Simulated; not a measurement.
# WSiH₂ (triplet): PBE, r2SCAN, PBE0, B3LYP over vertical spin and charge gaps and displaced geometries, def2-SVP

Aim: run WSiH₂ (triplet) with these functionals over vertical spin and charge gaps and displaced geometries, and hold them against the top wave-function level at the same points.

Computed with an electronic-structure code, Gaussian basis. Level: def2-SVP, all electrons in the functionals.

To be run: PBE, r2SCAN, PBE0, B3LYP, at charge 0, triplet; charge 0, singlet; charge 0, quintet; charge 1, doublet; charge 1, quartet; displaced geometry v1; displaced geometry v2.

25 further runs of the same task are left out: 3 for a known fault of the program, 5 that didn't finish, 17 set aside as unsound or not needed. Runs told in other sessions of the task aren't counted.

## (1) What is computed

The geometry is a PBE0/def2-TZVP stationary point (not a proven minimum). No spin-orbit coupling is included. Elements past krypton take def2 core potentials.

4 atoms, charge 0, spin multiplicity 3.

Atoms are counted from 1 here; the program's logs count them from 0.

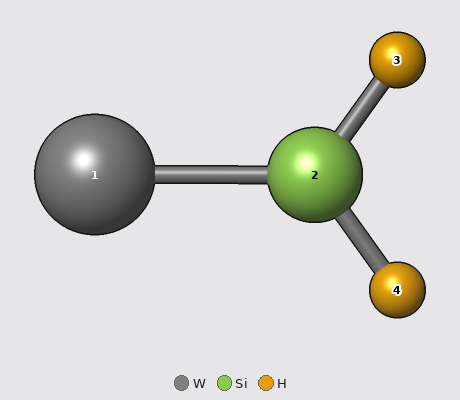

The geometry (tungsten grey, silicon green, hydrogen amber); atoms are numbered from 1 in the order of the file.

Coordinates:

```xyz
4

W     0.0000    0.0000    0.3341
Si    0.0000    0.0000   -1.9823
H     0.0000    1.2147   -2.8510
H     0.0000   -1.2147   -2.8510
```

No dispersion term is added. B3LYP takes the VWN-RPA correlation.

The geometry shown and the zero of energy belong to the point charge 0, triplet. The yardstick, UCCSD(T), and other wave-function levels (R restricted, U unrestricted, valence and pair active spaces) come from earlier runs.

## (2) PBE, charge 0, triplet

Input file in.yaml:

```yaml
crystal:
  periodic: [false, false, false]
  atoms:
    - {symbol: W, position_ang: [0.000000, 0.000000, 0.334101]}
    - {symbol: Si, position_ang: [0.000000, 0.000000, -1.982302]}
    - {symbol: H, position_ang: [0.000000, 1.214653, -2.851003]}
    - {symbol: H, position_ang: [0.000000, -1.214653, -2.851003]}
basis:
  gaussian: {orbitals: def2-SVP}
magnetization: {spin_polarized: true, initial_magnetization: 2}
hamiltonian: {xc: {name: PBE}}
output: {orbitals: {seedname: orbitals}}
```

On the command line:

```bash
$ dft run in.yaml --threads 1 --pin off --events-out ev --progress --plain --max-ram 2393MiB
```

The program printed, shortened:

```text
Functional definition: PBE
  name "PBE"
  cite "Perdew, Burke & Ernzerhof, Phys. Rev. Lett. 77, 3865 (1996) doi:10.1103/PhysRevLett.77.3865"
  parent pbe
[...]
619 factors; their error is unknown
[...]
mean field -9725.15775083 eV, -357.3929553943 hartree, gradient 6.7e-6 eV, S^2 2.852838; 14 other end points of the search recorded, 0 dependent functions left out
reference -9725.15778505 eV, -357.3929566518 hartree; 16, 14 occupied and 44, 46 virtual orbitals, 619 factors
Total energy: -9725.15778505 eV, -357.3929566518 hartree
```

It took 33 s on 1 thread of Arm Neoverse V2, shared host.

From the report: ⟨S²⟩ of the determinant 2.853 (pure triplet: 2.00). The determinant of PBE (⟨S²⟩ 2.85) is far from a pure spin state, so its energy mixes those of several spin states; that is harmless only where they are near-degenerate.

## (3) PBE, charge 0, singlet

in.yaml: that of step 2 with these lines changed.

```diff
@@ -9,3 +9,3 @@
   gaussian: {orbitals: def2-SVP}
-magnetization: {spin_polarized: true, initial_magnetization: 2}
+magnetization: {spin_polarized: true, initial_magnetization: 0}
 hamiltonian: {xc: {name: PBE}}
```

The command is unchanged.

The program printed, shortened:

```text
Functional definition: PBE
  name "PBE"
  cite "Perdew, Burke & Ernzerhof, Phys. Rev. Lett. 77, 3865 (1996) doi:10.1103/PhysRevLett.77.3865"
  parent pbe
[...]
619 factors; their error is unknown
[...]
mean field -9724.82739536 eV, -357.3808150546 hartree, gradient 3.3e-7 eV, S^2 1.796131; 13 other end points of the search recorded, 0 dependent functions left out
reference -9724.82742923 eV, -357.3808162995 hartree; 15, 15 occupied and 45, 45 virtual orbitals, 619 factors
Total energy: -9724.82742923 eV, -357.3808162995 hartree
```

It took 38 s on 1 thread of Arm Neoverse V2, shared host.

From the report: ⟨S²⟩ of the determinant 1.796 (pure singlet: 0.00). The determinant of PBE (⟨S²⟩ 1.80) is far from a pure spin state, so its energy mixes those of several spin states; that is harmless only where they are near-degenerate.

From charge 0, triplet: +0.330 eV.

## (4) PBE, charge 0, quintet

in.yaml: that of step 3 with these lines changed.

```diff
@@ -9,3 +9,3 @@
   gaussian: {orbitals: def2-SVP}
-magnetization: {spin_polarized: true, initial_magnetization: 0}
+magnetization: {spin_polarized: true, initial_magnetization: 4}
 hamiltonian: {xc: {name: PBE}}
```

Same command.

The program printed, shortened:

```text
Functional definition: PBE
  name "PBE"
  cite "Perdew, Burke & Ernzerhof, Phys. Rev. Lett. 77, 3865 (1996) doi:10.1103/PhysRevLett.77.3865"
  parent pbe
[...]
619 factors; their error is unknown
[...]
mean field -9725.81232013 eV, -357.4170103724 hartree, gradient 9.7e-6 eV, S^2 6.243619; 10 other end points of the search recorded, 0 dependent functions left out
reference -9725.81235673 eV, -357.4170117173 hartree; 17, 13 occupied and 43, 47 virtual orbitals, 619 factors
Total energy: -9725.81235673 eV, -357.4170117173 hartree
```

Run time: 11 s. Hardware: 1 thread of Arm Neoverse V2, shared host.

From the report: ⟨S²⟩ of the determinant 6.244 (pure quintet: 6.00).

From charge 0, triplet: -0.655 eV.

## (5) PBE, charge 1, doublet

in.yaml: that of step 4 with these lines changed.

```diff
@@ -9,3 +9,4 @@
   gaussian: {orbitals: def2-SVP}
-magnetization: {spin_polarized: true, initial_magnetization: 4}
+total_charge: 1
+magnetization: {spin_polarized: true, initial_magnetization: 1}
 hamiltonian: {xc: {name: PBE}}
```

The command is unchanged.

The program printed, shortened:

```text
Functional definition: PBE
  name "PBE"
  cite "Perdew, Burke & Ernzerhof, Phys. Rev. Lett. 77, 3865 (1996) doi:10.1103/PhysRevLett.77.3865"
  parent pbe
[...]
619 factors; their error is unknown
[...]
mean field -9717.51785159 eV, -357.1121942758 hartree, gradient 3.3e-6 eV, S^2 2.164319; 18 other end points of the search recorded, 0 dependent functions left out
reference -9717.51788961 eV, -357.1121956730 hartree; 15, 14 occupied and 45, 46 virtual orbitals, 619 factors
Total energy: -9717.51788961 eV, -357.1121956730 hartree
```

Wall time 43 s (1 thread of Arm Neoverse V2, shared host).

From the report: ⟨S²⟩ of the determinant 2.164 (pure doublet: 0.75). The determinant of PBE (⟨S²⟩ 2.16) is far from a pure spin state, so its energy mixes those of several spin states; that is harmless only where they are near-degenerate.

From charge 0, triplet: +7.640 eV.

## (6) PBE, charge 1, quartet

in.yaml: that of step 5 with these lines changed.

```diff
@@ -10,3 +10,3 @@
 total_charge: 1
-magnetization: {spin_polarized: true, initial_magnetization: 1}
+magnetization: {spin_polarized: true, initial_magnetization: 3}
 hamiltonian: {xc: {name: PBE}}
```

Launched as before.

The program printed, shortened:

```text
Functional definition: PBE
  name "PBE"
  cite "Perdew, Burke & Ernzerhof, Phys. Rev. Lett. 77, 3865 (1996) doi:10.1103/PhysRevLett.77.3865"
  parent pbe
[...]
619 factors; their error is unknown
[...]
mean field -9717.99094729 eV, -357.1295802220 hartree, gradient 1.1e-6 eV, S^2 4.175485; 17 other end points of the search recorded, 0 dependent functions left out
reference -9717.99098773 eV, -357.1295817081 hartree; 16, 13 occupied and 44, 47 virtual orbitals, 619 factors
Total energy: -9717.99098773 eV, -357.1295817081 hartree
```

Wall time 32 s (1 thread of Arm Neoverse V2, shared host).

From the report: ⟨S²⟩ of the determinant 4.175 (pure quartet: 3.75).

From charge 0, triplet: +7.167 eV.

## (7) PBE, displaced geometry v1

Input file in.yaml:

```yaml
crystal:
  periodic: [false, false, false]
  atoms:
    - {symbol: W, position_ang: [0.000149, 0.002008, 0.335932]}
    - {symbol: Si, position_ang: [-0.000684, -0.014134, -1.991624]}
    - {symbol: H, position_ang: [0.047280, 1.259829, -2.902939]}
    - {symbol: H, position_ang: [-0.055497, -1.232291, -2.873136]}
basis:
  gaussian: {orbitals: def2-SVP}
magnetization: {spin_polarized: true, initial_magnetization: 2}
hamiltonian: {xc: {name: PBE}}
output: {orbitals: {seedname: orbitals}}
```

The command is unchanged.

The program printed, shortened:

```text
Functional definition: PBE
  name "PBE"
  cite "Perdew, Burke & Ernzerhof, Phys. Rev. Lett. 77, 3865 (1996) doi:10.1103/PhysRevLett.77.3865"
  parent pbe
[...]
619 factors; their error is unknown
[...]
mean field -9725.14179007 eV, -357.3923688473 hartree, gradient 3.1e-6 eV, S^2 2.857446; 16 other end points of the search recorded, 0 dependent functions left out
reference -9725.14182438 eV, -357.3923701080 hartree; 16, 14 occupied and 44, 46 virtual orbitals, 619 factors
Total energy: -9725.14182438 eV, -357.3923701080 hartree
```

It took 27 s on 1 thread of Arm Neoverse V2, shared host.

From the report: ⟨S²⟩ of the determinant 2.857 (pure triplet: 2.00). The determinant of PBE (⟨S²⟩ 2.86) is far from a pure spin state, so its energy mixes those of several spin states; that is harmless only where they are near-degenerate.

From charge 0, triplet: +0.016 eV.

## (8) PBE, displaced geometry v2

Input file in.yaml:

```yaml
crystal:
  periodic: [false, false, false]
  atoms:
    - {symbol: W, position_ang: [0.022084, -0.000612, 0.332461]}
    - {symbol: Si, position_ang: [-0.142790, 0.007761, -1.972348]}
    - {symbol: H, position_ang: [-0.066170, 1.189991, -2.849229]}
    - {symbol: H, position_ang: [0.016939, -1.294585, -2.831015]}
basis:
  gaussian: {orbitals: def2-SVP}
magnetization: {spin_polarized: true, initial_magnetization: 2}
hamiltonian: {xc: {name: PBE}}
output: {orbitals: {seedname: orbitals}}
```

Same command.

The program printed, shortened:

```text
Functional definition: PBE
  name "PBE"
  cite "Perdew, Burke & Ernzerhof, Phys. Rev. Lett. 77, 3865 (1996) doi:10.1103/PhysRevLett.77.3865"
  parent pbe
[...]
619 factors; their error is unknown
[...]
mean field -9725.11276895 eV, -357.3913023405 hartree, gradient 3.0e-6 eV, S^2 2.854076; 16 other end points of the search recorded, 0 dependent functions left out
reference -9725.11280333 eV, -357.3913036042 hartree; 16, 14 occupied and 44, 46 virtual orbitals, 619 factors
Total energy: -9725.11280333 eV, -357.3913036042 hartree
```

Run time: 30 s. Hardware: 1 thread of Arm Neoverse V2, shared host.

From the report: ⟨S²⟩ of the determinant 2.854 (pure triplet: 2.00). The determinant of PBE (⟨S²⟩ 2.85) is far from a pure spin state, so its energy mixes those of several spin states; that is harmless only where they are near-degenerate.

From charge 0, triplet: +0.045 eV.

## (9) r2SCAN, charge 0, triplet

Input file in.yaml:

```yaml
crystal:
  periodic: [false, false, false]
  atoms:
    - {symbol: W, position_ang: [0.000000, 0.000000, 0.334101]}
    - {symbol: Si, position_ang: [0.000000, 0.000000, -1.982302]}
    - {symbol: H, position_ang: [0.000000, 1.214653, -2.851003]}
    - {symbol: H, position_ang: [0.000000, -1.214653, -2.851003]}
basis:
  gaussian: {orbitals: def2-SVP}
magnetization: {spin_polarized: true, initial_magnetization: 2}
hamiltonian: {xc: {name: r2SCAN}}
```

The command is unchanged.

The program printed, shortened:

```text
Functional definition: r2SCAN
  name "r2SCAN"
  cite "Furness, Kaplan, Ning, Perdew & Sun, J. Phys. Chem. Lett. 11, 8208 (2020) doi:10.1021/acs.jpclett.0c02405"
  cite "Furness, Kaplan, Ning, Perdew & Sun, J. Phys. Chem. Lett. 11, 9248 (2020) doi:10.1021/acs.jpclett.0c03077"
  parent r2scan
[...]
619 factors; their error is unknown
[...]
mean field -9728.54379670 eV, -357.5173902848 hartree, gradient 1.3e-6 eV, S^2 3.159966; 26 other end points of the search recorded, 0 dependent functions left out
reference -9728.54381443 eV, -357.5173909366 hartree; 16, 14 occupied and 44, 46 virtual orbitals, 619 factors
Total energy: -9728.54381443 eV, -357.5173909366 hartree
```

Run time: 2.4 min. Hardware: 1 thread of Arm Neoverse V2, shared host.

From the report: ⟨S²⟩ of the determinant 3.160 (pure triplet: 2.00). The determinant of r2SCAN (⟨S²⟩ 3.16) is far from a pure spin state, so its energy mixes those of several spin states; that is harmless only where they are near-degenerate.

## (10) r2SCAN, charge 0, singlet

in.yaml: that of step 9 with these lines changed.

```diff
@@ -9,3 +9,4 @@
   gaussian: {orbitals: def2-SVP}
-magnetization: {spin_polarized: true, initial_magnetization: 2}
+magnetization: {spin_polarized: true, initial_magnetization: 0}
 hamiltonian: {xc: {name: r2SCAN}}
+output: {forces: true}
```

Same command.

The program printed:

```text
Functional definition: r2SCAN
  name "r2SCAN"
  cite "Furness, Kaplan, Ning, Perdew & Sun, J. Phys. Chem. Lett. 11, 8208 (2020) doi:10.1021/acs.jpclett.0c02405"
  cite "Furness, Kaplan, Ning, Perdew & Sun, J. Phys. Chem. Lett. 11, 9248 (2020) doi:10.1021/acs.jpclett.0c03077"
  parent r2scan
  parameter k0 = 0.174
  parameter k1 = 0.065
  parameter a1 = 4.9479
  exchange = r2scan_x(k0 = k0, k1 = k1, a1 = a1)
  correlation = r2scan_c
619 factors; their error is unknown
mean field evaluation 1: about -9723.8862 eV, gradient 1.8e1 eV
mean field evaluation 2: about -9712.3844 eV, gradient 3.9e1 eV
mean field evaluation 4: about -9725.9791 eV, gradient 5.4e0 eV
mean field evaluation 8: about -9726.1836 eV, gradient 4.9e0 eV
mean field evaluation 16: about -9727.9996 eV, gradient 2.3e0 eV
mean field evaluation 32: about -9728.1207 eV, gradient 4.1e-5 eV
mean field evaluation 64: about -9727.3307 eV, gradient 5.5e-3 eV
mean field evaluation 96: about -9727.6602 eV, gradient 1.5e0 eV
mean field evaluation 128: about -9728.1165 eV, gradient 8.2e-2 eV
mean field evaluation 160: about -9728.0367 eV, gradient 2.0e0 eV
mean field -9728.12071082 eV, -357.5018421658 hartree, gradient 1.4e-8 eV, S^2 1.905734; 16 other end points of the search recorded, 0 dependent functions left out
the calculation of the forces begins
reference -9728.12072823 eV, -357.5018428053 hartree; 15, 15 occupied and 45, 45 virtual orbitals, 619 factors
Total energy: -9728.12072823 eV, -357.5018428053 hartree
Atom 0 at     0.000000     0.000000     0.334101 Å, force    -0.000000     0.000000    -0.146971 eV/Å
Atom 1 at     0.000000     0.000000    -1.982302 Å, force     0.000000     0.000000     0.360860 eV/Å
Atom 2 at     0.000000     1.214653    -2.851003 Å, force    -0.000000     0.143264    -0.106944 eV/Å
Atom 3 at     0.000000    -1.214653    -2.851003 Å, force     0.000000    -0.143264    -0.106944 eV/Å
Dipole moment:     0.000000     0.000000     0.467673 e Å
```

It took 78 s on 1 thread of Arm Neoverse V2, shared host.

From the report: ⟨S²⟩ of the determinant 1.906 (pure singlet: 0.00). The determinant of r2SCAN (⟨S²⟩ 1.91) is far from a pure spin state, so its energy mixes those of several spin states; that is harmless only where they are near-degenerate.

From charge 0, triplet: +0.423 eV.

## (11) r2SCAN, charge 0, quintet

in.yaml: that of step 10 with these lines changed.

```diff
@@ -9,4 +9,3 @@
   gaussian: {orbitals: def2-SVP}
-magnetization: {spin_polarized: true, initial_magnetization: 0}
+magnetization: {spin_polarized: true, initial_magnetization: 4}
 hamiltonian: {xc: {name: r2SCAN}}
-output: {forces: true}
```

Launched as before.

The program printed, shortened:

```text
Functional definition: r2SCAN
  name "r2SCAN"
  cite "Furness, Kaplan, Ning, Perdew & Sun, J. Phys. Chem. Lett. 11, 8208 (2020) doi:10.1021/acs.jpclett.0c02405"
  cite "Furness, Kaplan, Ning, Perdew & Sun, J. Phys. Chem. Lett. 11, 9248 (2020) doi:10.1021/acs.jpclett.0c03077"
  parent r2scan
[...]
619 factors; their error is unknown
[...]
mean field -9729.37058090 eV, -357.5477740438 hartree, gradient 2.3e-5 eV, S^2 6.456255; 0 other end points of the search recorded, 0 dependent functions left out
reference -9729.37060038 eV, -357.5477747596 hartree; 17, 13 occupied and 43, 47 virtual orbitals, 619 factors
Total energy: -9729.37060038 eV, -357.5477747596 hartree
```

It took 5.5 s on 1 thread of Arm Neoverse V2, shared host.

From the report: ⟨S²⟩ of the determinant 6.456 (pure quintet: 6.00).

From charge 0, triplet: -0.827 eV.

## (12) r2SCAN, charge 1, doublet

in.yaml: that of step 11 with these lines changed.

```diff
@@ -9,3 +9,4 @@
   gaussian: {orbitals: def2-SVP}
-magnetization: {spin_polarized: true, initial_magnetization: 4}
+total_charge: 1
+magnetization: {spin_polarized: true, initial_magnetization: 1}
 hamiltonian: {xc: {name: r2SCAN}}
```

Launched as before.

The program printed, shortened:

```text
Functional definition: r2SCAN
  name "r2SCAN"
  cite "Furness, Kaplan, Ning, Perdew & Sun, J. Phys. Chem. Lett. 11, 8208 (2020) doi:10.1021/acs.jpclett.0c02405"
  cite "Furness, Kaplan, Ning, Perdew & Sun, J. Phys. Chem. Lett. 11, 9248 (2020) doi:10.1021/acs.jpclett.0c03077"
  parent r2scan
[...]
619 factors; their error is unknown
[...]
mean field -9720.90884253 eV, -357.2368108944 hartree, gradient 1.2e-6 eV, S^2 2.325076; 10 other end points of the search recorded, 0 dependent functions left out
reference -9720.90886056 eV, -357.2368115568 hartree; 15, 14 occupied and 45, 46 virtual orbitals, 619 factors
Total energy: -9720.90886056 eV, -357.2368115568 hartree
```

Run time: 72 s. Hardware: 1 thread of Arm Neoverse V2, shared host.

From the report: ⟨S²⟩ of the determinant 2.325 (pure doublet: 0.75). The determinant of r2SCAN (⟨S²⟩ 2.33) is far from a pure spin state, so its energy mixes those of several spin states; that is harmless only where they are near-degenerate.

From charge 0, triplet: +7.635 eV.

## (13) r2SCAN, charge 1, quartet

in.yaml: that of step 12 with these lines changed.

```diff
@@ -10,3 +10,3 @@
 total_charge: 1
-magnetization: {spin_polarized: true, initial_magnetization: 1}
+magnetization: {spin_polarized: true, initial_magnetization: 3}
 hamiltonian: {xc: {name: r2SCAN}}
```

The command is unchanged.

The program printed, shortened:

```text
Functional definition: r2SCAN
  name "r2SCAN"
  cite "Furness, Kaplan, Ning, Perdew & Sun, J. Phys. Chem. Lett. 11, 8208 (2020) doi:10.1021/acs.jpclett.0c02405"
  cite "Furness, Kaplan, Ning, Perdew & Sun, J. Phys. Chem. Lett. 11, 9248 (2020) doi:10.1021/acs.jpclett.0c03077"
  parent r2scan
[...]
619 factors; their error is unknown
[...]
mean field -9721.47650863 eV, -357.2576722389 hartree, gradient 3.9e-6 eV, S^2 4.347087; 13 other end points of the search recorded, 0 dependent functions left out
reference -9721.47652620 eV, -357.2576728846 hartree; 16, 13 occupied and 44, 47 virtual orbitals, 619 factors
Total energy: -9721.47652620 eV, -357.2576728846 hartree
```

It took 71 s on 1 thread of Arm Neoverse V2, shared host.

From the report: ⟨S²⟩ of the determinant 4.347 (pure quartet: 3.75). The determinant of r2SCAN (⟨S²⟩ 4.35) is far from a pure spin state, so its energy mixes those of several spin states; that is harmless only where they are near-degenerate.

From charge 0, triplet: +7.067 eV.

## (14) r2SCAN, displaced geometry v1

Input file in.yaml:

```yaml
crystal:
  periodic: [false, false, false]
  atoms:
    - {symbol: W, position_ang: [0.000149, 0.002008, 0.335932]}
    - {symbol: Si, position_ang: [-0.000684, -0.014134, -1.991624]}
    - {symbol: H, position_ang: [0.047280, 1.259829, -2.902939]}
    - {symbol: H, position_ang: [-0.055497, -1.232291, -2.873136]}
basis:
  gaussian: {orbitals: def2-SVP}
magnetization: {spin_polarized: true, initial_magnetization: 2}
hamiltonian: {xc: {name: r2SCAN}}
```

The command is unchanged.

The program printed, shortened:

```text
Functional definition: r2SCAN
  name "r2SCAN"
  cite "Furness, Kaplan, Ning, Perdew & Sun, J. Phys. Chem. Lett. 11, 8208 (2020) doi:10.1021/acs.jpclett.0c02405"
  cite "Furness, Kaplan, Ning, Perdew & Sun, J. Phys. Chem. Lett. 11, 9248 (2020) doi:10.1021/acs.jpclett.0c03077"
  parent r2scan
[...]
619 factors; their error is unknown
[...]
mean field -9728.51455038 eV, -357.5163155026 hartree, gradient 1.8e-6 eV, S^2 3.171707; 18 other end points of the search recorded, 0 dependent functions left out
reference -9728.51456811 eV, -357.5163161539 hartree; 16, 14 occupied and 44, 46 virtual orbitals, 619 factors
Total energy: -9728.51456811 eV, -357.5163161539 hartree
```

It took 91 s on 1 thread of Arm Neoverse V2, shared host.

From the report: ⟨S²⟩ of the determinant 3.172 (pure triplet: 2.00). The determinant of r2SCAN (⟨S²⟩ 3.17) is far from a pure spin state, so its energy mixes those of several spin states; that is harmless only where they are near-degenerate.

From charge 0, triplet: +0.029 eV.

## (15) r2SCAN, displaced geometry v2

Input file in.yaml:

```yaml
crystal:
  periodic: [false, false, false]
  atoms:
    - {symbol: W, position_ang: [0.022084, -0.000612, 0.332461]}
    - {symbol: Si, position_ang: [-0.142790, 0.007761, -1.972348]}
    - {symbol: H, position_ang: [-0.066170, 1.189991, -2.849229]}
    - {symbol: H, position_ang: [0.016939, -1.294585, -2.831015]}
basis:
  gaussian: {orbitals: def2-SVP}
magnetization: {spin_polarized: true, initial_magnetization: 2}
hamiltonian: {xc: {name: r2SCAN}}
```

The command is unchanged.

The program printed, shortened:

```text
Functional definition: r2SCAN
  name "r2SCAN"
  cite "Furness, Kaplan, Ning, Perdew & Sun, J. Phys. Chem. Lett. 11, 8208 (2020) doi:10.1021/acs.jpclett.0c02405"
  cite "Furness, Kaplan, Ning, Perdew & Sun, J. Phys. Chem. Lett. 11, 9248 (2020) doi:10.1021/acs.jpclett.0c03077"
  parent r2scan
[...]
619 factors; their error is unknown
[...]
mean field -9728.48855040 eV, -357.5153600207 hartree, gradient 3.0e-6 eV, S^2 3.159883; 19 other end points of the search recorded, 0 dependent functions left out
reference -9728.48856814 eV, -357.5153606729 hartree; 16, 14 occupied and 44, 46 virtual orbitals, 619 factors
Total energy: -9728.48856814 eV, -357.5153606729 hartree
```

Run time: 1.7 min. Hardware: 1 thread of Arm Neoverse V2, shared host.

From the report: ⟨S²⟩ of the determinant 3.160 (pure triplet: 2.00). The determinant of r2SCAN (⟨S²⟩ 3.16) is far from a pure spin state, so its energy mixes those of several spin states; that is harmless only where they are near-degenerate.

From charge 0, triplet: +0.055 eV.

(Continued in part 2 of 3.)
